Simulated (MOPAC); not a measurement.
**C2H8N2 (SMILES NCCN): PM6-D3**

Aim: the adiabatic ionisation energy of C2H8N2 at PM6-D3, from 2 runs. 

The calculation is run with MOPAC 23.2.5.

2 further runs of the same task are left out: 2 set aside as unsound or not needed.

**Experimental background.**

From CRC Handbook of Chemistry and Physics, for the gas at 298.15 K: heat of formation -4.3 kcal/mol.

How close the calculation comes is told below.

## Step 1: The structure to begin with

C2H8N2 has 12 atoms, charge 0, and is taken as a singlet. SMILES: `NCCN`. All atoms were displaced at random from a relaxed shape. The run starts from this shape.

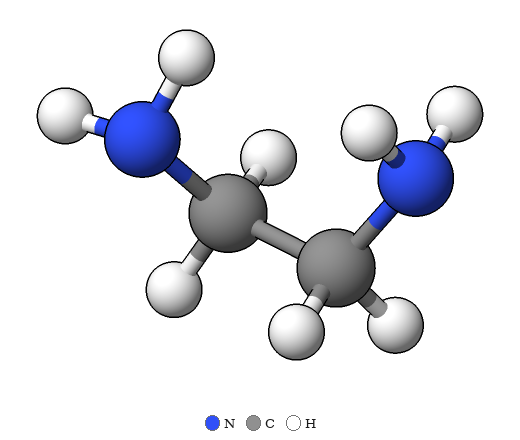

The structure, seen from a chosen angle (nitrogen blue, carbon grey, hydrogen white).

## Step 2: A geometry optimisation at PM6-D3

The input, input.mop:

```
EF GNORM=0.02 CYCLES=300 BONDS DISP SINGLET PRECISE PM6-D3 AUX(PRECISION=6) THREADS=1


N     -0.763151     1.136816    -0.716502
C     -0.310106     0.597877     0.568785
C      0.863223    -0.317935     0.395590
N      0.671452    -1.462583    -0.475561
H     -1.203601     0.394567    -1.252120
H     -1.441510     1.843560    -0.559201
H     -0.028557     1.426787     1.205972
H     -1.101651     0.044242     1.122405
H      1.689117     0.260954    -0.044139
H      1.203495    -0.667144     1.358970
H      0.501408    -1.201962    -1.408374
H     -0.103536    -2.042831    -0.130591
```

Run with:

```
$ mopac input.mop
```

input.out:

```text
MOPAC v23.2.5
PM6-D3 CALCULATION RESULTS
[...]
 *  GNORM      - EXIT WHEN GRADIENT NORM DROPS BELOW 0.020
[...]
           Empirical Formula: C2 H8 N2  =    12 atoms
      MOLECULAR POINT GROUP   :   C1
[...]
 CYCLE:     1 TIME:   0.000 TIME LEFT:  2.00D  GRAD.:    81.877 HEAT:-0.2773562
[...]
 CYCLE:    63 TIME:   0.008 TIME LEFT:  2.00D  GRAD.:     0.016 HEAT: -4.644510
[...]
     SCF FIELD WAS ACHIEVED
[...]
                              SUM =         -4.64451 KCAL/MOL = FINAL HEAT OF FORMATION
          TOTAL ENERGY            =       -713.07878 EV
          ELECTRONIC ENERGY       =      -2568.21489 EV
          CORE-CORE REPULSION     =       1855.13611 EV
          COSMO AREA              =        106.12 SQUARE ANGSTROMS
          COSMO VOLUME            =         90.12 CUBIC ANGSTROMS
          GRADIENT NORM           =          0.01603          =       0.00463 PER ATOM
          IONIZATION POTENTIAL    =          9.477793 EV
          HOMO LUMO ENERGIES (EV) =         -9.478  3.153
          NO. OF FILLED LEVELS    =         13
          MOLECULAR WEIGHT        =         60.0986         POINT GROUP:  C1
[...]
                             CARTESIAN COORDINATES
   1    N       -0.743167075     1.285861004    -0.675928319
   2    C       -0.368947239     0.553895229     0.568773658
   3    C        0.899416640    -0.293388085     0.324570094
   4    N        0.678596403    -1.567174478    -0.403574589
   5    H       -0.938759825     0.634916261    -1.428748965
   6    H       -1.587261653     1.829874322    -0.525880488
   7    H       -0.148576738     1.317094141     1.350173644
   8    H       -1.184543798    -0.082080656     0.973109527
   9    H        1.647059762     0.310047405    -0.242530749
  10    H        1.372803254    -0.536406634     1.301983310
  11    H        0.372680285    -1.389600178    -1.354542017
  12    H       -0.041185478    -2.124297353     0.044955419
[...]
              NET ATOMIC CHARGES AND DIPOLE CONTRIBUTIONS
  ATOM NO.   TYPE          CHARGE      No. of ELECS.   s-Pop       p-Pop
    1          N          -0.512765        5.5128     1.60136     3.91140
    2          C          -0.203976        4.2040     1.10124     3.10273
    3          C          -0.144441        4.1444     1.09515     3.04929
    4          N          -0.512476        5.5125     1.59774     3.91474
    5          H           0.199687        0.8003     0.80031
    6          H           0.205618        0.7944     0.79438
    7          H           0.149212        0.8508     0.85079
    8          H           0.108766        0.8912     0.89123
    9          H           0.162208        0.8378     0.83779
   10          H           0.141803        0.8582     0.85820
   11          H           0.204602        0.7954     0.79540
   12          H           0.201761        0.7982     0.79824
 DIPOLE           X         Y         Z       TOTAL
 POINT-CHG.    -0.751     0.121     0.872     1.158
 HYBRID        -2.093    -0.204    -0.091     2.104
 SUM           -2.844    -0.084     0.781     2.950
[...]
 * JOB ENDED NORMALLY *
[...]
```

Run time: 0.2 s. Hardware: 1 thread of Arm Neoverse N1, shared host.

Step by step:

| step | energy from the first frame kept (eV) | largest force (eV/Å) |
| --- | --- | --- |
| 0 | 0.0000 | 1.9054 |
| 3 | -0.1608 | 0.6171 |
| 6 | -0.1739 | 0.2405 |
| 9 | -0.1774 | 0.0847 |
| 12 | -0.1787 | 0.0335 |
| 15 | -0.1801 | 0.0560 |
| 18 | -0.1824 | 0.0438 |
| 21 | -0.1834 | 0.0345 |
| 24 | -0.1841 | 0.0267 |
| 27 | -0.1843 | 0.0197 |
| 30 | -0.1850 | 0.0409 |
| 33 | -0.1867 | 0.0640 |
| 36 | -0.1882 | 0.0224 |
| 39 | -0.1886 | 0.0171 |
| 42 | -0.1888 | 0.0152 |
| 45 | -0.1890 | 0.0105 |
| 48 | -0.1890 | 0.0065 |
| 51 | -0.1891 | 0.0263 |
| 54 | -0.1893 | 0.0153 |
| 57 | -0.1894 | 0.0052 |
| 60 | -0.1894 | 0.0015 |
| 62 | -0.1894 | 0.0003 |

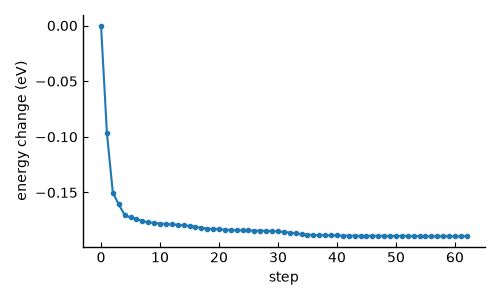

Energy along the run.

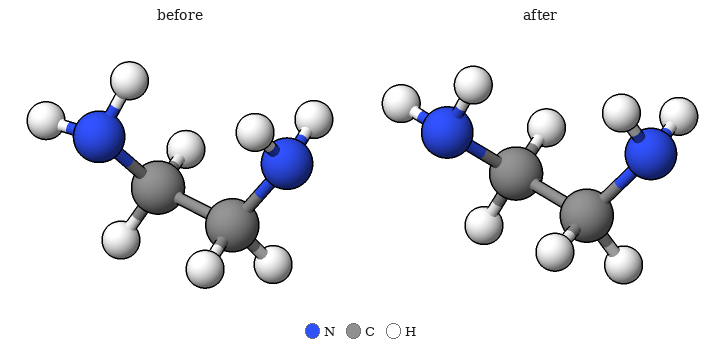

Before and after, at one scale.

After the run. Bond lengths: N1–C2 1.492 Å, C2–C3 1.545 Å, C3–N4 1.484 Å, N1–H5 1.014 Å, N1–H6 1.015 Å, C2–H7 1.114 Å, C2–H8 1.110 Å, C3–H9 1.116 Å, C3–H10 1.113 Å, N4–H11 1.015 Å, N4–H12 1.015 Å. Some angles: N1–C2–C3 110.1°, C2–C3–N4 115.2°, N1–C2–H7 107.4°, N1–C2–H8 113.6°, C3–C2–H7 108.9°, C3–C2–H8 110.3°, C2–N1–H5 110.7°, C2–N1–H6 110.4°, C2–C3–H9 109.5°, C2–C3–H10 109.3°.

## Step 3: The doublet cation: a geometry optimisation at PM6-D3

The input, calc.mop:

```
GNORM=0.05 UHF CHARGE=1 DISP CYCLES=300 PM6-D3 THREADS=1 AUX(PRECISION=6)
PM6-D3 optimise

N     -0.743167 1     1.285861 1    -0.675928 1
C     -0.368947 1     0.553895 1     0.568774 1
C      0.899417 1    -0.293388 1     0.324570 1
N      0.678596 1    -1.567174 1    -0.403575 1
H     -0.938760 1     0.634916 1    -1.428749 1
H     -1.587262 1     1.829874 1    -0.525880 1
H     -0.148577 1     1.317094 1     1.350174 1
H     -1.184544 1    -0.082081 1     0.973110 1
H      1.647060 1     0.310047 1    -0.242531 1
H      1.372803 1    -0.536407 1     1.301983 1
H      0.372680 1    -1.389600 1    -1.354542 1
H     -0.041185 1    -2.124297 1     0.044955 1
```

Run with:

```
$ mopac calc.mop
```

calc.out, cut to the lines that bear on the results:

```text
MOPAC v23.2.5
PM6-D3 CALCULATION RESULTS
[...]
 *  GNORM      - EXIT WHEN GRADIENT NORM DROPS BELOW 0.050
[...]
           Empirical Formula: C2 H8 N2  =    12 atoms
      MOLECULAR POINT GROUP   :   C1
[...]
 CYCLE:     1 TIME:   0.008 TIME LEFT:  2.00D  GRAD.:   137.884 HEAT:  206.5560
[...]
 CYCLE:    85 TIME:   0.000 TIME LEFT:  2.00D  GRAD.:     0.048 HEAT:  178.9058
[...]
     SCF FIELD WAS ACHIEVED
[...]
                              SUM =        178.90576 KCAL/MOL = FINAL HEAT OF FORMATION
          TOTAL ENERGY            =       -705.13442 EV
          ELECTRONIC ENERGY       =      -2541.24886 EV
          CORE-CORE REPULSION     =       1836.11445 EV
          COSMO AREA              =        108.01 SQUARE ANGSTROMS
          COSMO VOLUME            =         91.81 CUBIC ANGSTROMS
          GRADIENT NORM           =          0.04796          =       0.01385 PER ATOM
          IONIZATION POTENTIAL    =         14.347618 EV
          ALPHA SOMO LUMO (EV)    =        -14.348 -3.596
          BETA  SOMO LUMO (EV)    =        -14.685 -6.189
          NO. OF ALPHA ELECTRONS  =         13
          NO. OF BETA  ELECTRONS  =         12
          MOLECULAR WEIGHT        =         60.0986         POINT GROUP:  C2
[...]
                             CARTESIAN COORDINATES
[...]
              NET ATOMIC CHARGES AND DIPOLE CONTRIBUTIONS
  ATOM NO.   TYPE          CHARGE      No. of ELECS.   s-Pop       p-Pop
    1          N          -0.250969        5.2510     1.42307     3.82790
    2          C          -0.185887        4.1859     1.13909     3.04680
    3          C          -0.185901        4.1859     1.13909     3.04681
    4          N          -0.250855        5.2509     1.42306     3.82780
    5          H           0.271637        0.7284     0.72836
    6          H           0.276254        0.7237     0.72375
    7          H           0.198853        0.8011     0.80115
    8          H           0.190069        0.8099     0.80993
    9          H           0.190086        0.8099     0.80991
   10          H           0.198849        0.8012     0.80115
   11          H           0.271632        0.7284     0.72837
   12          H           0.276234        0.7238     0.72377
 DIPOLE           X         Y         Z       TOTAL
[...]
                    (S**2)  =    0.816359
[...]
 * JOB ENDED NORMALLY *
[...]
```

Wall time 0.32 s (1 thread of Arm Neoverse N1, shared host).

The path in brief:

| step | energy from the first frame kept (eV) | largest force (eV/Å) |
| --- | --- | --- |
| 0 | 0.0000 | 4.6637 |
| 4 | -0.7342 | 0.7252 |
| 8 | -0.8041 | 0.5731 |
| 12 | -0.8246 | 0.1402 |
| 16 | -0.8304 | 0.0615 |
| 20 | -0.8350 | 0.0626 |
| 24 | -0.8423 | 0.1636 |
| 28 | -0.8708 | 0.1902 |
| 32 | -0.9240 | 0.5176 |
| 36 | -0.9915 | 0.3123 |
| 40 | -1.1212 | 0.5170 |
| 44 | -1.1655 | 0.8047 |
| 48 | -1.1885 | 0.1155 |
| 52 | -1.1927 | 0.0583 |
| 56 | -1.1945 | 0.0520 |
| 60 | -1.1964 | 0.0446 |
| 64 | -1.1975 | 0.0288 |
| 68 | -1.1979 | 0.0238 |
| 72 | -1.1988 | 0.0100 |
| 76 | -1.1990 | 0.0077 |
| 80 | -1.1989 | 0.0096 |
| 84 | -1.1990 | 0.0012 |

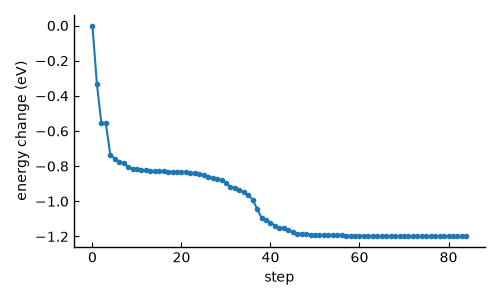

Energy along the run.

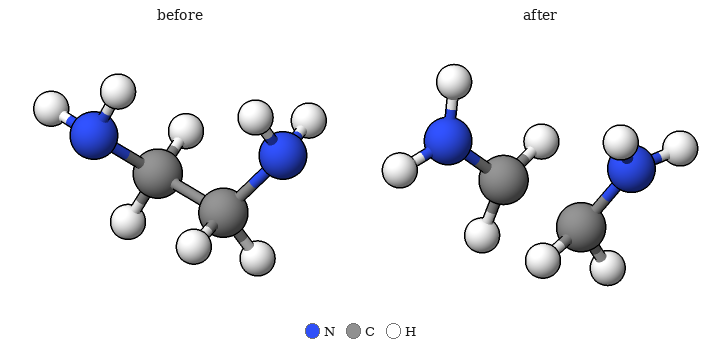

Before and after, at one scale.

After the run. Bond lengths: N1–C2 1.373 Å, C3–N4 1.373 Å, N1–H5 1.009 Å, N1–H6 1.011 Å, C2–H7 1.110 Å, C2–H8 1.106 Å, C3–H9 1.107 Å, C3–H10 1.110 Å, N4–H11 1.009 Å, N4–H12 1.011 Å. Some angles: N1–C2–H7 116.4°, N1–C2–H8 116.9°, C2–N1–H5 121.7°, C2–N1–H6 121.6°, C3–N4–H11 121.7°, C3–N4–H12 121.6°, N4–C3–H9 116.9°, N4–C3–H10 116.4°, H7–C2–H8 111.8°, H5–N1–H6 116.7°. A long bond or contact: C2–C3 1.827 Å.

## Step 4: Outcome

Level: PM6-D3.

```
                                                               quantity           value
                                 run 1, PM6-D3: total energy at the end    -26.20516 Eh
                                           run 1, PM6-D3: dipole moment          2.95 D
                                             run 1, PM6-D3: HOMO energy        -9.48 eV
                                             run 1, PM6-D3: LUMO energy         3.15 eV
                                           run 1, PM6-D3: HOMO–LUMO gap        12.63 eV
                                       run 1, PM6-D3: dispersion energy    -8.39 kJ/mol
                                       run 1, PM6-D3: heat of formation   -4.6 kcal/mol
                                doublet cation: total energy at the end    -25.91321 Eh
                             doublet cation: HOMO energy (over α and β)       -14.35 eV
                             doublet cation: LUMO energy (over α and β)        -6.19 eV
                                      doublet cation: dispersion energy    -7.67 kJ/mol
                                      doublet cation: heat of formation  178.9 kcal/mol
                                                   doublet cation: ⟨S²⟩           0.816
adiabatic ionisation energy (to the doublet cation, no zero-point term)        7.959 eV
```

What this shows: The adiabatic ionisation energy (to the doublet cation, no zero-point term) is 7.96 eV (768 kJ/mol). The optimisation (run 1, PM6-D3) took 62 steps and changed the energy by -0.189 eV. The measured heat of formation at 298 K is -4.3 kcal/mol (CRC Handbook of Chemistry and Physics); the method is off by -0.3 kcal/mol. The optimisation (doublet cation) took 84 steps and changed the energy by -1.199 eV.
